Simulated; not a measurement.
# How the atoms sit in PbS

PbS, cubic, space group Fm3̄m (No. 225); a = 5.846 Å. Cell and atoms were relaxed with LDA.

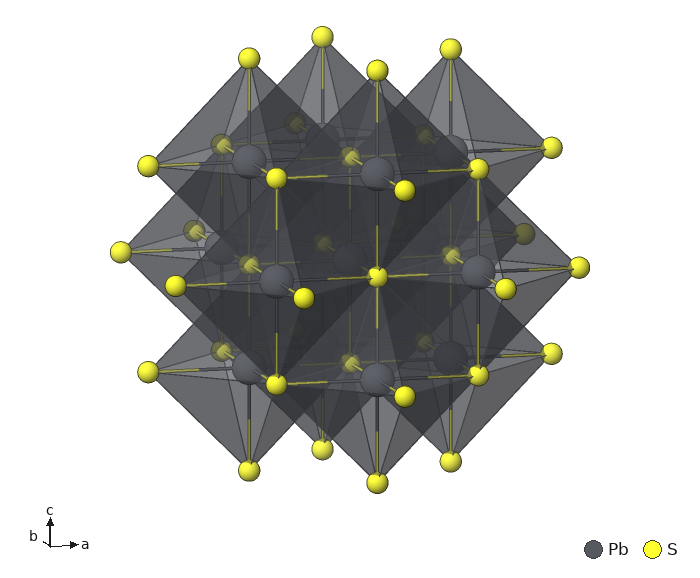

The Pb atoms sit inside the shaded polyhedra. Thin lines mark the conventional cell. Atoms beyond the cell are drawn where they complete the neighbours of those inside.

Around each Pb lie six S, at the corners of a regular octahedron, 2.92 Å away. The PbS₆ octahedra share edges and corners with one another. Each S is bound to six Pb. The bonds link all atoms into one three-dimensional net.

With 4 formula units in a cell of 199.8 Å³ the density is 7.95 g/cm³.

Run time: 32 s on 4 threads of AMD EPYC (Zen 3), shared host (cell relaxation, LDA, PbS, 8 atoms, k-mesh 4×8×6, cutoff 420 eV).
